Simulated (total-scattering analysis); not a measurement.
# Glassy 88SiO₂–12ZrO₂ (mol %): G(r) peak by peak

999 atoms of glassy 88SiO₂–12ZrO₂ (mol %) at 300 K were simulated by classical molecular dynamics, Morse and Coulomb pair potential with partial charges (Pedone, Malavasi, Menziani, Cormack and Segre, J. Phys. Chem. B 110, 11780 (2006)). The density is 2.71 g/cm³. All curves are averages over 8.0 ps. How it was made: 999 atoms placed at random at 2.54 g/cm³, melted at 4000 K for 8 ps, cooled at 150 K/ps. So fast a quench leaves no time for crystals.

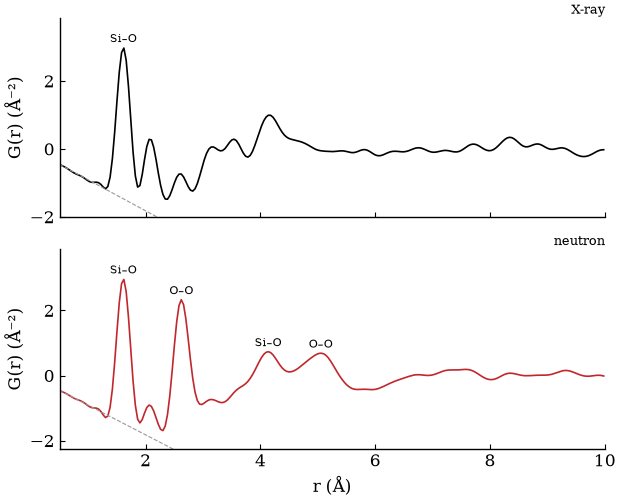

In the X-ray curve the peak at 1.61 Å comes mainly from Si–O pairs. In the neutron curve the peak at 1.61 Å comes mainly from Si–O pairs, that at 2.62 Å from O–O pairs, that at 4.13 Å from Si–O pairs and that at 5.05 Å from O–O pairs. X-rays bring out Si–Si (14 % of their weight at Q = 0, 5 % for neutrons), neutrons O–O (52 % against 23 %). At small r no two atoms meet, and G(r) follows −4πρ₀r (dashed) with ρ₀ = 0.0725 atoms per Å³. Measured curves are checked by that slope. The curves include the broadening of a measurement up to Q = 22 Å⁻¹ with a Lorch window.

Measured cost: 3.5 min on 1 thread of Arm Neoverse V1, shared host (LAMMPS, dynamics of 36948 steps in all, Zr40Si293O666, 999 atoms).
